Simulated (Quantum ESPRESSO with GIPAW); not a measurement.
# YN: how strain moves the 89Y line

GIPAW runs (PBEsol, plane-wave PAW from pslibrary 1.0.0 recipes, cutoffs 55 and 340 Ry, one 10×10×7 mesh for all shielding runs; Quantum ESPRESSO with GIPAW, a patched development version; no spin-orbit coupling, no macroscopic shape term) on YN, space group P6_3/mmc before straining. The cell below is strained along the z axis of the cell given, with the other two held, and the atoms keep their fractional coordinates.

```
CELL_PARAMETERS angstrom
4.03987 0.00000 0.00000
-2.01994 3.49863 0.00000
0.00000 0.00000 4.92983
ATOMIC_POSITIONS crystal
Y 0.66667 0.33333 0.25000
Y 0.33333 0.66667 0.75000
N 0.66667 0.33333 0.75000
N 0.33333 0.66667 0.25000
```

The cell is a computed entry of the Materials Project; it need not be the form that is stable at ambient conditions.

The bonds are those of Y (atom 1; YN5). One row is withheld.

| strain (%) | mean bond (Å) | σ_iso Y (ppm) | σ_iso N (ppm) | span Y (ppm) |
| --- | --- | --- | --- | --- |
| -1.5 | 2.3706 | 1747.52 | -458.89 | 289.8 |
| -1.125 | 2.3743 | 1750.08 | -459.03 | 302.5 |
| -0.75 | 2.3780 | 1752.55 | -459.18 | 315.1 |
| 0 | 2.3854 | 1757.17 | -459.50 | 339.6 |
| +0.375 | 2.3891 | ? | ? | ? |
| +0.75 | 2.3928 | 1761.46 | -459.84 | 363.5 |
| +1.5 | 2.4002 | 1765.41 | -460.19 | 386.7 |

**Task.** Fit σ_iso of Y against strain, judge whether a straight line is enough, and predict the withheld row at +0.375 %.

1. With n = 6: Σx = -1.125, Σy = 10534.19, Σx² = 6.8906, Σxy = -1935.322.

2. Slope b = (nΣxy − ΣxΣy)/(nΣx² − (Σx)²) = 5.96 ppm per %, intercept a = (Σy − bΣx)/n = 1756.82 ppm.

3. Residuals (run less line), in the order of the table: -0.35, -0.03, +0.21, +0.35, +0.17, -0.35 ppm. They bend in one sense; the largest is 2.0 % of the range of σ, so a line serves for most purposes and a parabola takes up the rest: σ = 1757.18 + 5.958 x − 0.316 x², with residuals of 0.02 ppm or less.

4. At +0.375 % (inside the fitted range) the line gives 1759.05 ppm and the parabola 1759.37 ppm.

5. The run gives:

```csv
strain (%),mean bond (Å),σ_iso Y (ppm),σ_iso N (ppm),span Y (ppm)
+0.375,2.3891,1759.37,-459.67,351.6
```

Prediction less run: the line misses by -0.32 ppm, the parabola hits it to the digits shown. By the parabola, a strain of +1 % changes σ of Y by +5.64 ppm and one of −1 % by -6.27 ppm; the mean slope is +5.96 ppm per %, or 6.0 ppm for 0.01 Å of mean bond length. The shift moves the opposite way, scaled by the slope of a reference line. Over the table σ of N goes from -458.89 to -460.19 ppm. Zero strain is the database's lattice, not this functional's rest cell, and neither cutoff nor mesh was tested for the slopes. The omitted shape term, common to all sites, changes with strain too. This build of gipaw.x prints that it is not audited and that its numbers are no references by themselves.

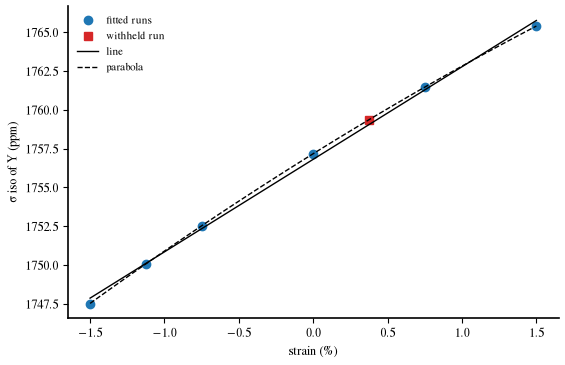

σ_iso of Y against strain.

Measured cost of this study's runs, whether or not they are used above (PBEsol, YN, 4 atoms, cutoff 55 Ry), all on 4 MPI ranks of Arm Neoverse V1, shared host:

| program | run | k-mesh | runs | wall time |
| --- | --- | --- | --- | --- |
| Quantum ESPRESSO's pw.x | SCF | 5×5×4 | 1 | 14 s |
| Quantum ESPRESSO's pw.x | SCF | 10×10×7 | 7 | 24 to 29 s each |
| Quantum ESPRESSO's gipaw.x | NMR shieldings | 10×10×7 | 7 | 6.4 to 6.8 min each |

Each time is that of one step. Some steps read the files of earlier runs, which need not all be listed here.

[Banner, clock, file and message-heading lines were taken out of the pw.x and gipaw.x logs.]

[Logs are printed without paths, hosts, clocks, repeated set-up lines and the standing remarks that a program may print on its own settings, such as how far it seeks lower states.]

[Hosts, paths, dates, database ids (printed as entryN), source tags and the programs' standing remarks are cut or masked in the printed files.]

[This study's Quantum ESPRESSO runs used a patched development version (8.0dev).]
